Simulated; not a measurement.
# How TiO₂ refracts light

Anatase (TiO₂), tetragonal, space group I4₁/amd (No. 141), with a = 3.784 Å and c = 9.515 Å. The run used r²SCAN, for independent particles, on a mesh of 10 × 10 × 10 k-points, with Gaussian lines of 0.17 eV full width. The curves follow from the dielectric function for the field along the optic axis.

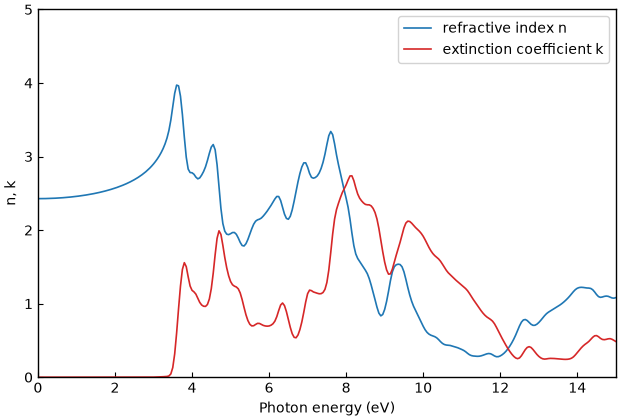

Far below the gap n is 2.43, and at 2 eV it has grown to 2.57. The smallest vertical gap on the mesh is 2.86 eV. n is largest at 3.6 eV, with 3.97. k, which sets how fast the wave dies away, is largest at 8.2 eV (2.74). Past its maximum n falls steeply while k is large: the anomalous dispersion of a strong absorption band.

Small bumps, above all near the onset, can be left over from the k-mesh. Excitons are missing, so measured absorption is stronger near its onset. Local fields are left out too. The smallest gap of all, 2.55 eV on the mesh, is indirect; the weak absorption that sets in there needs phonons and is missing here. r²SCAN as a rule gives too small gaps, so direct absorption probably starts at a higher energy in the real crystal.

Unless a measurement is named, the values are calculated.

The run (SCF and optical response, r2SCAN, TiO2, 6 atoms, k-mesh 8×8×8, cutoff 500 eV, dense mesh 10×10×10) took 2.1 min on 4 threads of AMD EPYC 7R43 (Zen 3), shared host.
